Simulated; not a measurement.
# V_N in GaN (F-43m), charge +2, part 2 of 2

Aim: the structure, spin and electronic states of V_N in GaN (F-43m) with charge +2. The model is a cell of 64 host atoms with 1 N taken out.

Plane-wave PAW DFT, r2SCAN; relaxation and single points of a defect supercell at fixed charge in a uniform background.

So far: Set-up; Relaxation, r2SCAN.

In doubt: warnings of the run leave room for a lower electronic state (step 2), so energies may not be the lowest and differences between runs may mislead.

## (2) Relaxation, r2SCAN (continued)

Level of this step: plane-wave PAW DFT, r2SCAN; relaxation of all atoms of a defect supercell at fixed charge in a uniform background; PAW set soft_1.

The steps of the relaxation:

| step | energy less that of the first step (eV) | largest force component (eV/Å) |
| --- | --- | --- |
| 1 | 0.0000 | 1.5858 |
| 2 | -1.1271 | 1.3973 |
| 3 | -1.6138 | 1.0239 |
| 4 | -2.0666 | 0.3522 |
| 5 | -2.1400 | 0.0947 |
| 6 | -2.1441 | 0.0217 |
| 7 | -2.1438 | 0.0365 |
| 8 | -2.1443 | 0.0119 |

Relaxation step 7 was tried and not accepted.

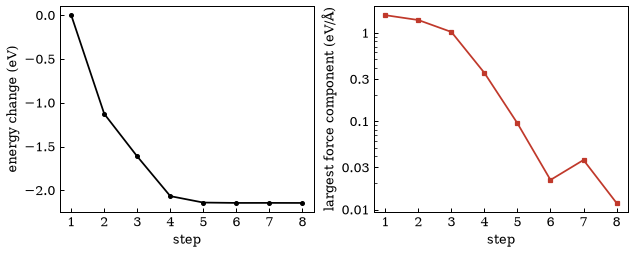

Energy and largest force along the relaxation.

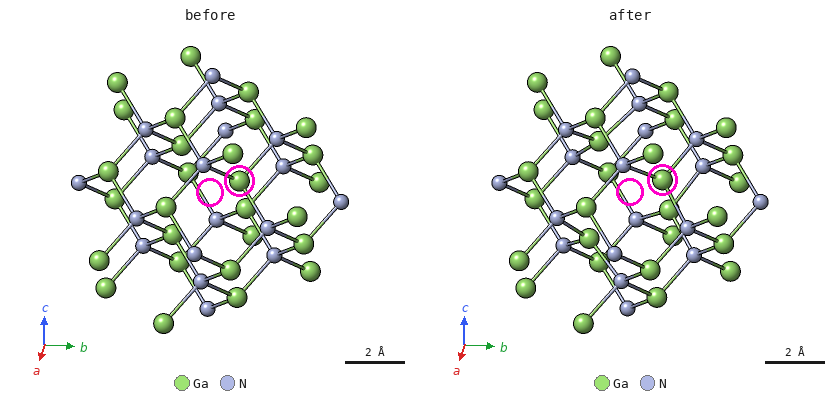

Before and after: the atoms that start within 5 Å of the centre. Ga56, which moves most, is ringed if it is among them. A ring with no atom in it marks the empty centre.

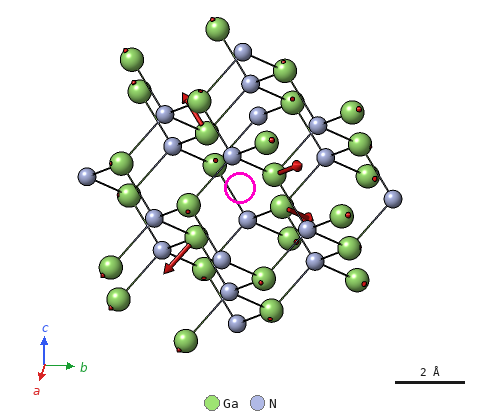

Displacements in the relaxation from the typed sites near the centre, exaggerated, the mean shift taken out; the longest in the cell stands for 0.21 Å. A ring marks the centre wherever it is empty.

The atoms that moved most (Å, from the sites as typed, ahead of the random displacement, the mean shift of all atoms taken out):

| atom | dx | dy | dz | length |
| --- | --- | --- | --- | --- |
| Ga56 | 0.119 | 0.119 | -0.119 | 0.206 |
| Ga33 | 0.108 | -0.110 | 0.110 | 0.189 |
| Ga18 | -0.110 | -0.110 | -0.108 | 0.189 |
| Ga11 | -0.109 | 0.108 | 0.109 | 0.188 |
| Ga59 | 0.016 | 0.013 | -0.016 | 0.026 |
| Ga58 | 0.015 | 0.016 | -0.013 | 0.025 |
| Ga57 | 0.012 | 0.015 | -0.015 | 0.025 |
| Ga10 | -0.012 | 0.013 | 0.014 | 0.023 |

The largest force component ends at 0.0119 eV/Å, within the tolerance of 0.02 eV/Å. The energy fell by 2.14 eV, counted from the randomly displaced start.

The atoms nearest to the centre after the run:

| atom | distance (Å) |
| --- | --- |
| Ga11 | 2.130 |
| Ga18 | 2.140 |
| Ga33 | 2.143 |
| Ga56 | 2.151 |
| N13 | 3.171 |
| N14 | 3.172 |
| N30 | 3.173 |
| N45 | 3.175 |
| N20 | 3.177 |
| N5 | 3.177 |
| N36 | 3.180 |
| N52 | 3.180 |
| N6 | 3.183 |
| N22 | 3.183 |
| N7 | 3.185 |
| N37 | 3.185 |

## (3) Levels and charges at this geometry

The relaxed structure is kept and the sampling changed to a 2×2×2 shifted mesh. This run also reports how far each state near the gap is spread, and the spin density at the nuclei.

The sampling is now a 2×2×2 shifted mesh.

File qp2_M1.point/input.yaml:

```yaml
crystal:
  checkpoint: "../qp2_M1.relax.run"
  host: checkpoint
total_charge: 2
basis:
  ecutwfc: 500
  xc_grid: 2
hamiltonian:
  xc: r2scan
  pseudopotentials: { kind: paw, paw: { folder: soft_1 } }
kpoints:
  mp_grid: { grid: [2, 2, 2], shift: [0.5, 0.5, 0.5] }
magnetization:
  spin_polarized: true
  initial_magnetization: 1
  spin_locking: { lock_magnetization: hard }
scf:
  occupations: { method: fermi_dirac, width: 0.01 }
  max_iter: 80
output:
  forces: true
  eigenvalues: true
  charged_corrections:
    epsilon: 6.0
    static_epsilon: 10.56
    defect_position: [0.375, 0.375, 0.375]
  eigenstates: { localisation: true }
  populations: true
  efg: {}
checkpoint:
  read: "../qp2_M1.relax.run"
  write: "../qp2_M1.point.run"
  compress: false
  write_wavefunctions: false
  write_every: 100000
```

The run is started by

```
$ dft run input.yaml --threads 8 --pin off --max-ram 15073MiB --backend cpu --events-out ev --progress --plain --runs-dir out
```

Numbers of over 12 decimals in the logs are rounded to 6 here.

The log of the run:

```text
[...]
crystal.checkpoint: the structure is that of <dir>, a `relax` run, at its step 8: its result, under r2scan at a charge of 2 e; 63 atoms read, 0 with a starting moment; crystal.structure_sha256 for this input is
[...]
Crystal: 63 atoms, lattice volume = 728.123 Å³
Basis set: ecut = 500 eV, 18613 PW (Γ), exchange–correlation on 144×144×144 points (8 copies of the dense FFT grid, shifted against one another)
Bands: 348, of which v1, the nominal top of the filled ones, is band 285 counted from 1 (284 counted from 0)
Symmetry: 1 space group operations
[...]
k-points: 4 of 8 (time reversal used)
[...]
Stability of the state it starts from, as read at its close in the collinear treatment: not read, because the mixer in use, unlike msr1, does not test its closes by its own steps (another_mixer); its run was given moments
Starting moments: Σ|m| = 1 μB on 63 of 63 sites; this step starts from the density that it was given
[...]
SCF iter   9: F=-133276.712439 eV  HF=-133276.712439 eV  |F-HF|=4.17e-8  |Δ(HF+E_count)|=   6.33e-8  Δρ=2.09e-6 (↑2.09e-6 ↓2.07e-6)  dr2=8.65e-8  dr2_τ=4.78e-10  dr2_m=3.13e-10  M=1.000 μB ∫|m|=1.094 μB  ethr=1.76e-11  ⟨swp⟩=3.0  Hψ=6604  notcnv=0
SCF 1 converged in 9 iterations: F = -133276.712439 eV  dr2 = 8.65e-8
[...]
this state was not tested for a lower state beside it, because the mixer in use, unlike msr1, does not test its closes by its own steps (another_mixer; see scf.mixing.algorithm and scf.lower_state_search)
SCF converged after 9 iterations
Magnetization: 1.0000 μB (285.0000 up, 284.0000 down)
Absolute magnetization: 1.0984 μB (∫|ρ↑−ρ↓|, with the PAW one-centre terms)
[...]
Per-site moments (μB) at R_I (Å): [(0.000146711, 0.801487), (-4.845625176471863e-5, 0.799688), (-4.902616055746756e-5, 0.799773), [... 60 left out ...]
Free energy (F): -133276.712439 eV
[...]
Internal energy: -133276.712439 eV  (E = F + TS)
E sigma→0 (E₀):  -133276.712439 eV
Fermi energy:    9.978681 (↑ 10.935165, ↓ 9.754774) eV
[...]
--- Forces (eV/Å), atoms counted from 1 ---
  atom   1  Ga     0.00290339     0.00054988    -0.00908550
  atom   2  Ga    -0.00255303     0.01112552    -0.01126014
  [... 2 atoms left out ...]
  atom   5  N      0.00492855     0.01186746    -0.00523084
  [... 5 atoms left out ...]
  atom  11  Ga    -0.01928558     0.01536222     0.01354753
  [... 1 atom left out ...]
  atom  13  N      0.00116529    -0.01833509     0.00514196
  atom  14  N     -0.00297055    -0.02018089     0.00554903
  [... 3 atoms left out ...]
  atom  18  Ga    -0.01533530    -0.01283466    -0.01328249
  [... 1 atom left out ...]
  atom  20  N      0.00315837    -0.00463793     0.02428669
  [... 9 atoms left out ...]
  atom  30  N     -0.02330138     0.02011063    -0.01940164
  [... 2 atoms left out ...]
  atom  33  Ga     0.00985088    -0.01672504     0.01141565
  [... 11 atoms left out ...]
  atom  45  N      0.01816258     0.01557259     0.02235900
  [... 10 atoms left out ...]
  atom  56  Ga    -0.02434809    -0.02707958     0.02381542
  [... 7 atoms left out ...]
  max |Σ_I F_I| component: 1.13e-2 eV/Å
--- PAW observables at the nuclei: V_zz in 10²¹ V/m², potentials from the cell's mean, atoms counted from 1 ---
  [... 8 lines on atoms farther from the defect left out ...]
  atom   5  N  V_zz =    +1.314221   η = 0.5568   by run symmetry: allowed
            electrostatic potential = -517.520635 V   contact ρ = 1412.559176 e/Å³   contact ρ_s (e/Å³): all electrons +0.053198, valence +0.087569
  [... 10 lines on atoms farther from the defect left out ...]
  atom  11  Ga V_zz =   +20.739831   η = 0.0020   by run symmetry: allowed
[...]
atom  13  N  V_zz =    +1.318261   η = 0.5389   by run symmetry: allowed
[...]
atom  14  N  V_zz =    +1.317713   η = 0.5413   by run symmetry: allowed
[...]
atom  18  Ga V_zz =   +20.741865   η = 0.0021   by run symmetry: allowed
[...]
atom  20  N  V_zz =    +1.316912   η = 0.5443   by run symmetry: allowed
[...]
atom  30  N  V_zz =    +1.277524   η = 0.6096   by run symmetry: allowed
[...]
atom  33  Ga V_zz =   +20.740377   η = 0.0020   by run symmetry: allowed
[...]
atom  45  N  V_zz =    +1.277006   η = 0.6133   by run symmetry: allowed
[...]
atom  56  Ga V_zz =   +21.339702   η = 0.0009   by run symmetry: allowed
[...]
--- Charged-cell corrections in eV (Makov–Payne, q = +2.000 e, ε = 6.000 of the electrons, 10.560 with the ions) ---
[...]
E_corr1          = +1.513796  (monopole, q²α_M/2εL)
  F Makov-Payne    = n/a  (the rows are of the electrons' constant alone; dft place-levels tells what screens the charge)
[...]
--- Band table (eV; the first three rows and the last of 8) ---
[...]
[... further k-points left out ...]
--- Löwdin populations: 63 sites ---
  site symbol       q [e]    m [muB]
     0     Ga     12.1405     0.0005
     1     Ga     12.1343    -0.0021
  [... 2 atoms left out ...]
     4      N      5.7782     0.0299
  [... 5 atoms left out ...]
    10     Ga     12.2212     0.1405
  [... 1 atom left out ...]
    12      N      5.7781     0.0292
    13      N      5.7782     0.0292
  [... 3 atoms left out ...]
    17     Ga     12.2210     0.1405
  [... 1 atom left out ...]
    19      N      5.7782     0.0291
  [... 9 atoms left out ...]
    29      N      5.7786     0.0282
  [... 2 atoms left out ...]
    32     Ga     12.2210     0.1407
  [... 11 atoms left out ...]
    44      N      5.7786     0.0282
  [... 10 atoms left out ...]
    55     Ga     12.2149     0.1313
  [... 7 atoms left out ...]
  spilling = 0.001609 (of n_electrons = 569.000000)
```

It took 2.5 min on 8 threads of Arm Neoverse V2, shared host; peak memory 11 GiB; 18 min of CPU time.

Reading the cycles: dr2 is the Hartree energy of the density residual (eV), the measure of convergence; HF is the Harris–Foulkes estimate of the energy, which meets the free energy F at convergence.

Under r2SCAN at a 2×2×2 shifted mesh the largest force component on this structure is 0.03 eV/Å.

From eigenstates.tsv, first k-point; energies on the run's zero. The participation number counts the atoms that a state is spread over, of 63; bands count from 0.

| spin | band | energy (eV) | occupation | participation | largest share on | share |
| --- | --- | --- | --- | --- | --- | --- |
| down | 278 | 8.471 | 1.00 | 30.2 | N53 | 0.07 |
| down | 279 | 8.692 | 1.00 | 27.5 | N63 | 0.11 |
| down | 280 | 8.692 | 1.00 | 27.5 | N63 | 0.11 |
| down | 281 | 8.741 | 1.00 | 37.1 | N46 | 0.04 |
| down | 282 | 9.085 | 1.00 | 38.7 | N39 | 0.04 |
| down | 283 | 9.085 | 1.00 | 38.7 | N15 | 0.04 |
| down | 284 | 10.417 | 0.00 | 13.5 | Ga11 | 0.13 |
| down | 285 | 12.502 | 0.00 | 28.3 | Ga56 | 0.14 |
| down | 286 | 13.102 | 0.00 | 11.7 | Ga33 | 0.20 |
| down | 287 | 13.103 | 0.00 | 11.7 | Ga11 | 0.23 |
| down | 288 | 13.215 | 0.00 | 24.2 | Ga56 | 0.16 |
| up | 279 | 8.676 | 1.00 | 27.1 | N63 | 0.11 |
| up | 280 | 8.676 | 1.00 | 27.1 | N63 | 0.11 |
| up | 281 | 8.724 | 1.00 | 37.0 | N46 | 0.04 |
| up | 282 | 9.069 | 1.00 | 38.5 | N23 | 0.04 |
| up | 283 | 9.069 | 1.00 | 38.5 | N15 | 0.04 |
| up | 284 | 9.539 | 1.00 | 15.9 | Ga11 | 0.12 |
| up | 285 | 12.343 | 0.00 | 19.1 | Ga56 | 0.19 |
| up | 286 | 12.827 | 0.00 | 10.0 | Ga33 | 0.23 |
| up | 287 | 12.828 | 0.00 | 10.0 | Ga11 | 0.25 |
| up | 288 | 13.084 | 0.00 | 30.2 | Ga56 | 0.13 |
| up | 289 | 13.926 | 0.00 | 55.8 | Ga56 | 0.04 |

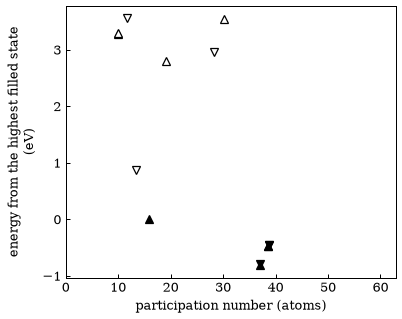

States next to the filling edge at the first k-point: energy against spread. Filled marks are occupied, open marks empty; triangles up and down are the spins.

Under r2SCAN at the first k-point of a 2×2×2 shifted mesh, the highest filled state is spin up, spread over 16 of 63 atoms, and the lowest empty one, 0.88 eV above it, is spin down, spread over 13 of 63 atoms.

Valence electrons by atom (Löwdin), nearest atoms first, with the excess over far atoms of the same element, which can also hold differences between inequivalent host sites (the log counts sites from 0):

| atom | distance from the centre (Å) | electrons | excess |
| --- | --- | --- | --- |
| Ga11 | 2.13 | 12.221 | 0.080 |
| Ga18 | 2.14 | 12.221 | 0.080 |
| Ga33 | 2.14 | 12.221 | 0.080 |
| Ga56 | 2.15 | 12.215 | 0.074 |
| N13 | 3.17 | 5.778 | -0.010 |
| N14 | 3.17 | 5.778 | -0.010 |
| N30 | 3.17 | 5.779 | -0.010 |
| N45 | 3.18 | 5.779 | -0.010 |

The atoms' spheres hold 0.40 of the 1 μB, none over 0.03 μB.

Contact couplings A = (2/3) μ0 ge μB gN μN ρs / (2S h), for each element's most abundant magnetic isotope:

| atom | isotope | distance from the centre (Å) | contact spin density (e/Å³) | A (MHz) |
| --- | --- | --- | --- | --- |
| Ga33 | 69Ga | 2.14 | 0.206 | 32.8 |
| Ga18 | 69Ga | 2.14 | 0.205 | 32.6 |
| Ga11 | 69Ga | 2.13 | 0.203 | 32.3 |
| Ga56 | 69Ga | 2.15 | 0.116 | 18.5 |
| Ga35 | 69Ga | 4.93 | 0.0312 | 5.0 |
| Ga19 | 69Ga | 4.93 | 0.0311 | 5.0 |
| Ga32 | 69Ga | 4.93 | 0.0311 | 5.0 |
| Ga17 | 69Ga | 4.92 | 0.0311 | 5.0 |
| Ga34 | 69Ga | 4.93 | 0.0310 | 4.9 |
| Ga8 | 69Ga | 4.92 | 0.0310 | 4.9 |

From the caveats of place-levels on the r2SCAN run of this state at a 2×2×2 shifted mesh, each cut to its opening words:

- charge +2 (1 μB): it parts from the run at its places by a charge that spreads by about 1.9 Å along one vector (1.6 Å or more is wide), by its potential at epsilon 6, taken for [...]
- charge +2 (1 μB): flagged: stability check not made

## (4) Summary of results

| Item | Value |
| --- | --- |
| charge | +2 |
| total moment | 1.00 μB, locked in the input |
| energy gained in the first finished relaxation of this state as set up | 2.14 eV, from the randomly displaced start |
| largest displacement from the ideal sites | 0.21 Å |
| atoms nearest to the centre | Ga 2.13, Ga 2.14, Ga 2.14, Ga 2.15, N 3.17, N 3.17, N 3.17, N 3.18, N 3.18, N 3.18, N 3.18, N 3.18, N 3.18, N 3.18 Å |
| highest filled state at the first k-point | spin up, spread over 16 of 63 atoms |
| lowest empty state at the first k-point | 0.88 eV above it, spin down, spread over 13 of 63 atoms |
| largest contact hyperfine coupling | 33 MHz (69Ga, Ga33) |

At charge +2 the cell relaxes by 2.14 eV from its start (a figure that depends in part on that start) in its first finished relaxation; after the last one (r2SCAN) atoms stand up to 0.21 Å from the ideal sites; at the first k-point the highest filled state is spread over 16 of 63 atoms and the lowest empty one lies 0.88 eV above it. place-levels (r2SCAN) holds charge +2 at 1 μB, and puts (+3/+2) at -0.09 eV and (+2/+1) at -0.08 eV above the valence top, with a gap of 2.17 eV. The energy fell by 2.144 eV from the randomly displaced start; against the sites as typed, Ga56 ends farthest off, by 0.21 Å, once the mean shift is taken out. Against a neutral run at the same places, place-levels reads the difference in charge as wide (1.93 Å where it is widest against the cell, wide from 1.56 Å); the carrier so read can be that of either run. What this leaves open: the images are only 9.0 Å apart; r2SCAN makes the gap too small and tends to spread out bound carriers.

[Logs are printed without paths, hosts, clocks, repeated set-up lines and the standing remarks that a program may print on its own settings, such as how far it seeks lower states.]

[Hosts, paths, dates, database ids (printed as entryN), source tags and the programs' standing remarks are cut or masked in the printed files.]

[A defect's name tells the site on which it was built; relaxed atoms can leave that site.]

[For some hosts the program warned that the k-mesh of the response run may be too coarse for force constants and the static dielectric constant; such warnings are not shown here.]
